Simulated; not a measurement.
# Single-point calculation, with input and output: CH3O3Re

The run: single-point calculation of CH3O3Re. Method and program: RKS PBE0-D4/def2-TZVPD.

The geometry comes from this level: PBE0-D4/def2-SVP.

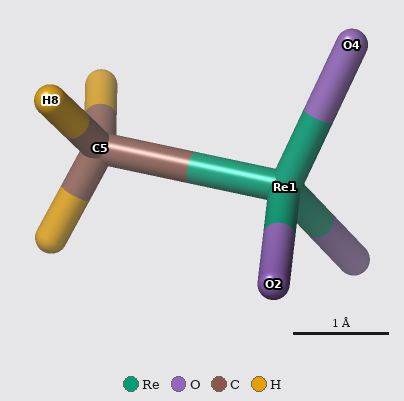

*The structure as given in the input (stick view, seen at a tilt; atoms are numbered from 1 in the order of the input). Sticks mark near contacts.*

Bond lengths as drawn: C–H 1.10 Å, C–Re 2.07 Å and O–Re 1.70 Å.

**Input**
```yaml
crystal:
  periodic: [false, false, false]
  atoms:
    - {symbol: Re, position_ang: [0.469563, 0.817319, 0.321216]}
    - {symbol: O, position_ang: [0.376104, 0.772939, 2.015261]}
    - {symbol: O, position_ang: [2.062416, 0.695462, -0.251765]}
    - {symbol: O, position_ang: [-0.370400, 2.131219, -0.348397]}
    - {symbol: C, position_ang: [-0.506804, -0.882227, -0.346633]}
    - {symbol: H, position_ang: [-0.003574, -1.771963, 0.061664]}
    - {symbol: H, position_ang: [-0.474569, -0.907382, -1.446561]}
    - {symbol: H, position_ang: [-1.552736, -0.855377, -0.004785]}
basis:
  gaussian: {orbitals: def2-TZVPD, initial_orbitals: start.molden}
hamiltonian: {xc: pbe0, dispersion: d4}
scf: {omitted_lower_state_checks: [starts]}
output: {orbitals: {seedname: orbitals}}
```

Machine: 4 threads of Arm Neoverse V1, 95 GiB of memory available, shared host.

Command:
```bash
dft run in.yaml --threads 4 --pin off --events-out ev --progress --plain --max-ram 3916MiB
```

**The program's output**
```
Functional definition: PBE0
  name "PBE0"
  cite "Adamo & Barone, J. Chem. Phys. 110, 6158 (1999) doi:10.1063/1.478522"
  cite "Perdew, Burke & Ernzerhof, Phys. Rev. Lett. 77, 3865 (1996) doi:10.1103/PhysRevLett.77.3865"
  parent pbe
  parameter a = 0.25
  parameter kappa = 0.804
  parameter beta = 0.06672455060314922
  exchange = (1 - a)*pbe_x(kappa = kappa, mu = beta*pi^2/3) + a*exact_x
  correlation = pbe_c(beta = beta)
these checks for a lower state are left out or cut short: starts
1301 factors; their error is unknown
mean field evaluation 1: about -9355.4779 eV, gradient 5.0e0 eV
mean field evaluation 2: about -9355.5476 eV, gradient 8.5e-2 eV
mean field evaluation 4: about -9355.5826 eV, gradient 1.8e-4 eV
mean field -9355.58256370 eV, -343.8113177744 hartree, gradient 1.1e-5 eV, S^2 0.000000; 0 other end points of the search recorded, 0 dependent functions left out
reference -9355.58261099 eV, -343.8113195124 hartree; 24, 24 occupied and 203, 203 virtual orbitals, 1301 factors
Total energy: -9355.74087371 eV, -343.8171355600 hartree
Checks for a lower state left out: starts
```

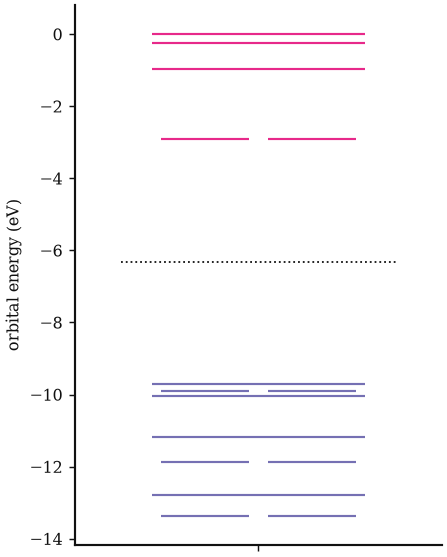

*Orbital energies near the frontier; the dotted line parts filled from empty levels, and levels within 0.02 eV of each other stand side by side.*

Highest filled −9.71 eV, lowest empty −2.92 eV, 6.79 eV apart.

**Results in brief**

- outcome: converged
- total energy: −9355.7409 eV
- mean-field energy: −9355.5826 eV
- dispersion energy: −0.1583 eV
- SCF solution under orbital rotations: stable
- HOMO: −9.71 eV
- LUMO: −2.92 eV
- wall time: 3.2 s (CPU time 12 s)
- peak memory: 0.54 GiB
